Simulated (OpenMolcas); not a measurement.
## Multiconfigurational calculation, with input and output: Co²⁺

- system: Co²⁺, among 2 point charges of −1.5 e at 1.92 Å, linear (D∞h), whose field is part of the energies.
- method: state-averaged CASSCF, active space 7 electrons in the shell 3d, basis ANO-RCC-VTZP, DKH2 scalar Hamiltonian, spin-orbit coupling by RASSI with atomic mean-field integrals (OpenMolcas)

**Input**
```
&GATEWAY
Coord
1

Co 0.0 0.0 0.0
Basis=ANO-RCC-VTZP
Group=XYZ
NoMove
AngMom=0.0 0.0 0.0
AMFI
XField
1 Angstrom 0
0.000000 0.000000 1.920000 -1.500000
&SEWARD
&RASSCF
FileOrb=start.orb
Symmetry=1
Spin=4
nActEl=7 0 0
Inactive=3 6
Ras2=5 0
CIRoot=10 10 1
SDav=10
CIMx=300
Iter=120 100
PrWF=0.3
OrbListing=Nothing
MaxOrb=0
>>> COPY $Project.JobIph JOB001
&RASSCF
FileOrb=start.orb
Symmetry=1
Spin=2
nActEl=7 0 0
Inactive=3 6
Ras2=5 0
CIRoot=40 40 1
SDav=40
CIMx=300
Iter=120 100
PrWF=0.3
OrbListing=Nothing
MaxOrb=0
>>> COPY $Project.JobIph JOB002
&RASSI
NrOfJobIphs=2 10 40
1 2 3 4 5 6 7 8 9 10
1 2 3 4 5 6 7 8 9 10 11 12 13 14 15 16 17 18 19 20 21 22 23 24 25 26 27
28 29 30 31 32 33 34 35 36 37 38 39 40
IphNames
JOB001
JOB002
EJob
SpinOrbit
DIPRint=1.0
SOCoupling=1000.0
Subsets=2
Property=9
'ANGMOM' 1 'ANGMOM' 2 'ANGMOM' 3 'MLTPL  1' 1 'MLTPL  1' 2 'MLTPL  1' 3
'AMFI' 1 'AMFI' 2 'AMFI' 3
SOProperty=3
'ANGMOM' 1 'ANGMOM' 2 'ANGMOM' 3
```

The file start.orb holds starting orbitals from an earlier step. A driver script formed the levels outside the program, from RASSI's spin-orbit matrix and the active-space energies, averaged over the components of each term or state.

Hardware: 1 CPU thread, shared host.

Run as:
```bash
OMP_NUM_THREADS=1 MOLCAS_MEM=1689 MOLCAS_PROJECT=a pymolcas a.inp > a.log  # once for each step of the input, in one work folder
```

**Output (extracts)**
```
--- SEWARD ---
Basis set label: CO.ANO-RCC...6S5P3D2F1G.

      Electronic valence basis set:
      ------------------
      Associated Effective Charge  27.000000 au
      Associated Actual Charge     27.000000 au
      Nuclear Model: Point charge

      Shell  nPrim  nBasis  Cartesian Spherical Contaminant
         s      21       6        X
         p      15       5        X
         d      10       3                 X
         f       6       2                 X
         g       4       1                 X
                  Relativistic Douglas-Kroll-Hess integrals:
                    - DKH order of Hamiltonian: 2
                    - DKH order of Properties : 0
                  Atomic mean-field integrals
--- RASSCF ---
Wave function specifications:
      -----------------------------

      Number of closed shell electrons          18
      Number of electrons in active shells       7
      Max number of holes in RAS1 space          0
      Max nr of electrons in RAS3 space          0
      Number of inactive orbitals                9
      Number of active orbitals                  5
      Number of secondary orbitals              45
      Spin quantum number                      1.5
      State symmetry                             1
Orbital specifications:
      -----------------------

      Symmetry species                           1   2
                                                ag  au
      Frozen orbitals                            0   0
      Inactive orbitals                          3   6
      Active orbitals                            5   0
      RAS1 orbitals                              0   0
      RAS2 orbitals                              5   0
      RAS3 orbitals                              0   0
      Secondary orbitals                        22  23
      Deleted orbitals                           0   0
      Number of basis functions                 30  29
      Number of CSFs                            10
      Number of root(s) required                10
      Iter CI   SX   CI       RASSCF       Energy    max ROT     max BLB   max BLB  Level Ln srch  Step   QN
          iter iter root      energy       change     param      element    value   shift minimum  type update
 Nr of preliminary CI iterations:   1
      Total energies have been shifted. Add                -1000.00 au
        1   1   10    0  -392.57883451    0.00E+00  -1.02E-01*   6  14 1  2.85E-01*  0.00   0.00    SX    NO
        2   1   10    0  -392.61569031   -3.69E-02* -6.24E-02    4  10 2  2.26E-01*  0.16   0.00    SX    NO
        3   1    9    0  -392.62985563   -1.42E-02* -5.29E-02    6  12 2 -1.75E-01*  0.00   0.00    SX    NO
        4   1   10    0  -392.63411120   -4.26E-03*  4.73E-02    4  10 2  1.54E-01*  0.12   0.00    SX    NO
        5   1   10    0  -392.63915274   -5.04E-03*  1.97E-02    6  12 2 -1.36E-01*  0.00   0.54    LS   YES
        6   1    9    0  -392.65389289   -1.47E-02*  3.03E-03    6  12 2 -1.51E-02*  0.02   1.11    QN   YES
        7   1    7    0  -392.65406510   -1.72E-04*  2.29E-03    6   9 1  1.43E-03*  0.03   1.06    QN   YES
        8   1    6    0  -392.65407166   -6.56E-06*  9.98E-04    6  14 1 -5.40E-04*  0.03   1.44    LS   YES
        9   1    7    0  -392.65407233   -6.66E-07*  1.00E-04    5  11 2  4.65E-04*  0.03   1.00    QN   YES
       10   1    5    0  -392.65407247   -1.45E-07*  2.09E-05    6  14 1 -5.36E-05   0.03   1.07    QN   YES
       11   1    4    0  -392.65407247   -1.97E-09  -2.04E-06    7  15 1  4.46E-06   0.03   1.06    QN   YES
      Convergence after 11 iterations
       12   1    4    0  -392.65407247   -4.07E-11  -2.04E-06    5  11 2 -8.46E-07   0.03   1.06    QN   YES
      Natural orbitals and occupation numbers for root  1
      sym 1:   1.500000   1.500000   1.000000   1.500000   1.500000
      Natural orbitals and occupation numbers for root  2
      sym 1:   1.500000   1.500000   1.000000   1.500000   1.500000
      Natural orbitals and occupation numbers for root  3
      sym 1:   1.592876   1.407124   1.000000   1.407124   1.592876
::    RASSCF root number  1 Total energy:  -1392.69039651
::    RASSCF root number  2 Total energy:  -1392.69039651
::    RASSCF root number  3 Total energy:  -1392.68306186
::    RASSCF root number  4 Total energy:  -1392.67776618
::    RASSCF root number  5 Total energy:  -1392.67776618
::    RASSCF root number  6 Total energy:  -1392.67761649
::    RASSCF root number  7 Total energy:  -1392.67761649
::    RASSCF root number  8 Total energy:  -1392.61492014
::    RASSCF root number  9 Total energy:  -1392.57559219
::    RASSCF root number 10 Total energy:  -1392.57559219
--- RASSCF ---
Wave function specifications:
      -----------------------------

      Number of closed shell electrons          18
      Number of electrons in active shells       7
      Max number of holes in RAS1 space          0
      Max nr of electrons in RAS3 space          0
      Number of inactive orbitals                9
      Number of active orbitals                  5
      Number of secondary orbitals              45
      Spin quantum number                      0.5
      State symmetry                             1
Orbital specifications:
      -----------------------

      Symmetry species                           1   2
                                                ag  au
      Frozen orbitals                            0   0
      Inactive orbitals                          3   6
      Active orbitals                            5   0
      RAS1 orbitals                              0   0
      RAS2 orbitals                              5   0
      RAS3 orbitals                              0   0
      Secondary orbitals                        22  23
      Deleted orbitals                           0   0
      Number of basis functions                 30  29
      Number of CSFs                            40
      Number of root(s) required                40
      Iter CI   SX   CI       RASSCF       Energy    max ROT     max BLB   max BLB  Level Ln srch  Step   QN
          iter iter root      energy       change     param      element    value   shift minimum  type update
 Nr of preliminary CI iterations:   1
      Total energies have been shifted. Add                -1000.00 au
        1   1    9    0  -392.53321685    0.00E+00  -8.29E-03    6  14 1 -1.56E-02*  0.03   0.00    SX    NO
        2   1    9    0  -392.53337591   -1.59E-04*  4.49E-03    6  12 2 -1.82E-02*  0.01   0.00    SX    NO
        3   1    9    0  -392.53338465   -8.74E-06*  5.08E-03    4  10 2  1.50E-02*  0.02   0.00    SX    NO
        4   1    9    0  -392.53339302   -8.37E-06* -4.71E-03    6  12 2 -1.53E-02*  0.01   0.00    SX    NO
        5   1    9    0  -392.53339544   -2.42E-06* -2.32E-03    4  10 2  1.50E-02*  0.02   0.50    LS   YES
        6   1    6    0  -392.53359351   -1.98E-04*  1.84E-04    6  14 1 -1.94E-04*  0.02   1.01    QN   YES
        7   1    6    0  -392.53359358   -6.75E-08*  8.06E-05    6   9 1  3.92E-05   0.02   1.21    QN   YES
        8   1    5    0  -392.53359359   -6.35E-09   1.60E-05    6  12 2 -1.07E-05   0.02   1.19    QN   YES
      Convergence after  8 iterations
        9   1    5    0  -392.53359359   -3.32E-10   1.60E-05    5  13 1  1.46E-06   0.02   1.19    QN   YES
      Natural orbitals and occupation numbers for root  1
      sym 1:   1.745802   0.565175   1.742454   1.204116   1.742454
      Natural orbitals and occupation numbers for root  2
      sym 1:   1.742454   0.565175   1.204116   1.745802   1.742454
      Natural orbitals and occupation numbers for root  3
      sym 1:   1.589350   1.017888   1.303409   1.588395   1.500957
::    RASSCF root number  1 Total energy:  -1392.60473764
::    RASSCF root number  2 Total energy:  -1392.60473764
::    RASSCF root number  3 Total energy:  -1392.60450857
::    RASSCF root number  4 Total energy:  -1392.60450857
::    RASSCF root number  5 Total energy:  -1392.60298374
::    RASSCF root number  6 Total energy:  -1392.59866397
::    RASSCF root number  7 Total energy:  -1392.59866397
::    RASSCF root number  8 Total energy:  -1392.59462983
::    RASSCF root number  9 Total energy:  -1392.59139343
::    RASSCF root number 10 Total energy:  -1392.59139343
::    RASSCF root number 11 Total energy:  -1392.58781763
::    RASSCF root number 12 Total energy:  -1392.58781763
::    RASSCF root number 13 Total energy:  -1392.58424175
::    RASSCF root number 14 Total energy:  -1392.58424175
::    RASSCF root number 15 Total energy:  -1392.58185702
::    RASSCF root number 16 Total energy:  -1392.58185702
::    RASSCF root number 17 Total energy:  -1392.56941695
::    RASSCF root number 18 Total energy:  -1392.56941695
::    RASSCF root number 19 Total energy:  -1392.56936338
::    RASSCF root number 20 Total energy:  -1392.56936338
::    RASSCF root number 21 Total energy:  -1392.55968718
::    RASSCF root number 22 Total energy:  -1392.55333757
::    RASSCF root number 23 Total energy:  -1392.55333757
::    RASSCF root number 24 Total energy:  -1392.54894334
::    RASSCF root number 25 Total energy:  -1392.54894334
::    RASSCF root number 26 Total energy:  -1392.54708703
::    RASSCF root number 27 Total energy:  -1392.53604162
::    RASSCF root number 28 Total energy:  -1392.53604162
::    RASSCF root number 29 Total energy:  -1392.48514494
::    RASSCF root number 30 Total energy:  -1392.48217983
--- RASSI ---
SPIN-FREE ENERGIES:
  (Shifted by EMIN (a.u.) =      -1392.6903965056)

 SF State       Relative EMIN(au)   Rel lowest level(eV)    D:o, cm**(-1)      L_eff

     1             0.0000000000        0.0000000000              0.0000         3.0
     2             0.0000000000        0.0000000000              0.0000         3.0
     3             0.0073346425        0.1995857905           1609.7680         2.8
     4             0.0126303281        0.3436887372           2772.0366         2.9
     5             0.0126303281        0.3436887372           2772.0366         2.9
     6             0.0127800200        0.3477620609           2804.8902         3.0
     7             0.0127800200        0.3477620609           2804.8902         3.0
     8             0.0754763658        2.0538165420          16565.1476         1.4
    11             0.0856588704        2.3308966072          18799.9490         4.0
    12             0.0856588704        2.3308966072          18799.9490         4.0
    13             0.0858879318        2.3371296865          18850.2222         4.0
    14             0.0858879318        2.3371296865          18850.2222         4.0
    15             0.0874127676        2.3786225810          19184.8849         4.0
    16             0.0917325313        2.4961693419          20132.9635         4.1
    17             0.0917325313        2.4961693419          20132.9635         4.1
    18             0.0957666767        2.6059440295          21018.3561         4.8
    19             0.0990030796        2.6940110387          21728.6644         4.5
    20             0.0990030796        2.6940110387          21728.6644         4.5
    21             0.1025788744        2.7913133729          22513.4607         4.0
    22             0.1025788744        2.7913133729          22513.4607         4.0
    23             0.1061547544        2.8886180237          23298.2756         4.5
    24             0.1061547544        2.8886180237          23298.2756         4.5
    25             0.1085394846        2.9535098396          23821.6634         1.8
    26             0.1085394846        2.9535098396          23821.6634         1.8
     9             0.1148043106        3.1239844390          25196.6338         1.1
    10             0.1148043106        3.1239844390          25196.6338         1.1
    27             0.1209795508        3.2920212844          26551.9423         4.9
    28             0.1209795508        3.2920212844          26551.9423         4.9
    29             0.1210331260        3.2934791403          26563.7007         2.8
    30             0.1210331260        3.2934791403          26563.7007         2.8
    31             0.1307093270        3.5567819842          28687.3814         1.2
    32             0.1370589331        3.7295635659          30080.9588         4.9
    33             0.1370589331        3.7295635659          30080.9588         4.9
    34             0.1414531678        3.8491367840          31045.3819         2.1
    35             0.1414531678        3.8491367840          31045.3819         2.1
    36             0.1433094787        3.8996495781          31452.7950         2.0
    37             0.1543548901        4.2002105335          33876.9826         5.0
    38             0.1543548901        4.2002105335          33876.9826         5.0
    39             0.2052515660        5.5851796404          45047.5118         3.1
    40             0.2082166775        5.6658644355          45698.2785         3.0
Eigenvalues of complex Hamiltonian:
   -----------------------------------
  (Shifted by EMIN (a.u.) =      -1392.6903965056)

 SO State       Relative EMIN(au)   Rel lowest level(eV)    D:o, cm**(-1)     J-value

     1            -0.0038482915        0.0000000000              0.0000         1.7
     2            -0.0038482915        0.0000000000              0.0000         1.7
     3            -0.0016066344        0.0609985968            491.9869         2.3
     4            -0.0016066344        0.0609985968            491.9869         2.3
     5             0.0007232793        0.1243987789           1003.3438         2.5
     6             0.0007232793        0.1243987789           1003.3438         2.5
     7             0.0031725743        0.1910474895           1540.9019         2.1
     8             0.0031725743        0.1910474895           1540.9019         2.1
     9             0.0054611756        0.2533235042           2043.1919         4.1
    10             0.0054611756        0.2533235042           2043.1919         4.1
    11             0.0061197607        0.2712445188           2187.7346         3.6
    12             0.0061197607        0.2712445188           2187.7346         3.6
    13             0.0094976099        0.3631604777           2929.0868         3.5
    14             0.0094976099        0.3631604777           2929.0868         3.5
    15             0.0104987010        0.3904015528           3148.8009         2.4
    16             0.0104987010        0.3904015528           3148.8009         2.4
    17             0.0110876782        0.4064284390           3278.0664         3.2
    18             0.0110876782        0.4064284390           3278.0664         3.2
    19             0.0121279106        0.4347346043           3506.3711         3.4
    20             0.0121279106        0.4347346043           3506.3711         3.4
    21             0.0140490024        0.4870101766           3928.0020         1.9
    22             0.0140490024        0.4870101766           3928.0020         1.9
    23             0.0144967331        0.4991935501           4026.2675         2.5
    24             0.0144967331        0.4991935501           4026.2675         2.5
    25             0.0158171858        0.5351248975           4316.0734         1.7
    26             0.0158171858        0.5351248975           4316.0734         1.7
    27             0.0166937829        0.5589783187           4508.4642         1.7
    28             0.0166937829        0.5589783187           4508.4642         1.7
    29             0.0750415654        2.1467023648          17314.3222         1.8
    30             0.0750415654        2.1467023648          17314.3222         1.8
    31             0.0751726957        2.1502706028          17343.1020         2.2
    32             0.0751726957        2.1502706028          17343.1020         2.2
    33             0.0834033075        2.3742369593          19149.5125         4.2
    34             0.0834033075        2.3742369593          19149.5125         4.2
    35             0.0835985970        2.3795510575          19192.3736         3.6
    36             0.0835985970        2.3795510575          19192.3736         3.6
    37             0.0854258845        2.4292740843          19593.4169         4.4
    38             0.0854258845        2.4292740843          19593.4169         4.4
    39             0.0879353585        2.4975603505          20144.1827         3.6
    40             0.0879353585        2.4975603505          20144.1827         3.6
    41             0.0880692699        2.5012042658          20173.5729         3.2
Weights of the five most important spin-orbit-free states for each spin-orbit state.

 SO State  Total energy (au)           Spin-free states, spin, and weights
 -------------------------------------------------------------------------------------------------------
    1        -0.003848       2 1.5  0.4993    1 1.5  0.4993   21 0.5  0.0007   22 0.5  0.0007   32 0.5  0.0000
    2        -0.003848       2 1.5  0.4993    1 1.5  0.4993   21 0.5  0.0007   22 0.5  0.0007   32 0.5  0.0000
    3        -0.001607       1 1.5  0.4876    2 1.5  0.4876    6 1.5  0.0119    7 1.5  0.0119   16 0.5  0.0003
    4        -0.001607       1 1.5  0.4876    2 1.5  0.4876    7 1.5  0.0119    6 1.5  0.0119   17 0.5  0.0003
    5         0.000723       2 1.5  0.4799    1 1.5  0.4799    6 1.5  0.0184    7 1.5  0.0184    5 1.5  0.0011
    6         0.000723       2 1.5  0.4799    1 1.5  0.4799    6 1.5  0.0184    7 1.5  0.0184    4 1.5  0.0011
    7         0.003173       2 1.5  0.4785    1 1.5  0.4785    7 1.5  0.0170    6 1.5  0.0170    5 1.5  0.0025
    8         0.003173       1 1.5  0.4785    2 1.5  0.4785    7 1.5  0.0170    6 1.5  0.0170    5 1.5  0.0025
    9         0.005461       3 1.5  0.8000    5 1.5  0.0951    4 1.5  0.0951    6 1.5  0.0038    7 1.5  0.0038
   10         0.005461       3 1.5  0.8000    5 1.5  0.0951    4 1.5  0.0951    7 1.5  0.0038    6 1.5  0.0038
   11         0.006120       3 1.5  0.8074    4 1.5  0.0823    5 1.5  0.0823    6 1.5  0.0083    7 1.5  0.0083
   12         0.006120       3 1.5  0.8074    4 1.5  0.0823    5 1.5  0.0823    7 1.5  0.0083    6 1.5  0.0083
```

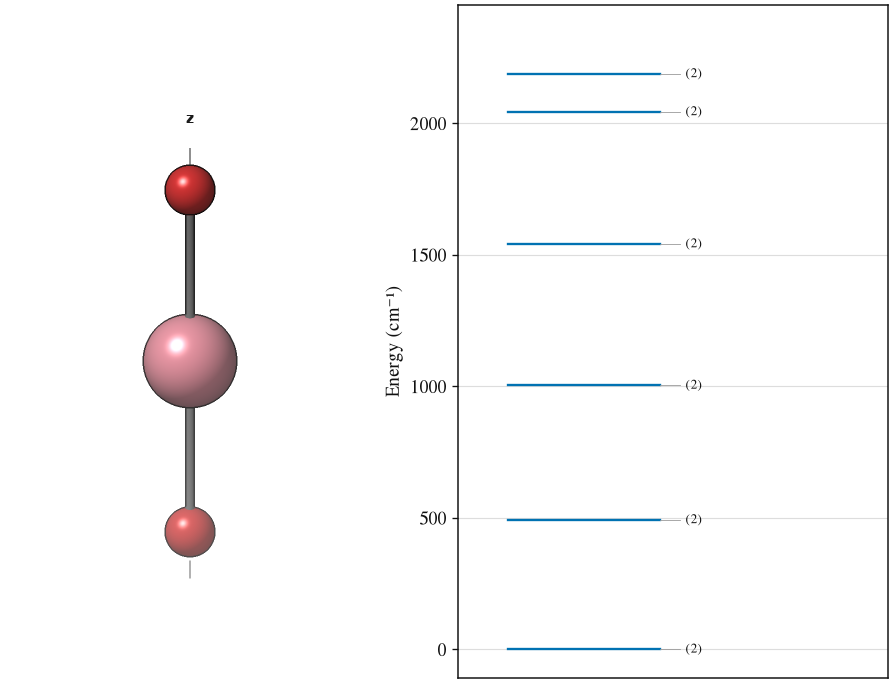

**Figure 1.** Co²⁺ (3d⁷) among 2 point charges of −1.5 e at 1.92 Å, arranged as: linear (D∞h), with its levels. Labels give the representation in O, Td, D4 or D3 as the site allows (double group for half-integer spin) where it could be assigned and, in brackets, the degeneracy; spin-free states, where drawn, share the zero of the spin-orbit levels. The ground level is a Kramers doublet, 100 % from states of spin multiplicity 4. Its principal g values are 0.00, 0.00 and 12.00, easy-axis. The next level lies at 492 cm⁻¹.

**Summary**

- outcome: converged
- energy of the lowest spin-free term: −1392.69040 hartree
- energy of the lowest spin-orbit level: −1392.69424 hartree
- largest spread among components of a term: 0.0 cm⁻¹
- wall time: 11 s

**Notes**

Without dynamic correlation the splittings between terms come out too large, often by 20 to 50 %. To bear in mind: point charges lack covalency, field too small at true ligand charges; small active space favours high spin, ground spin may be wrong.
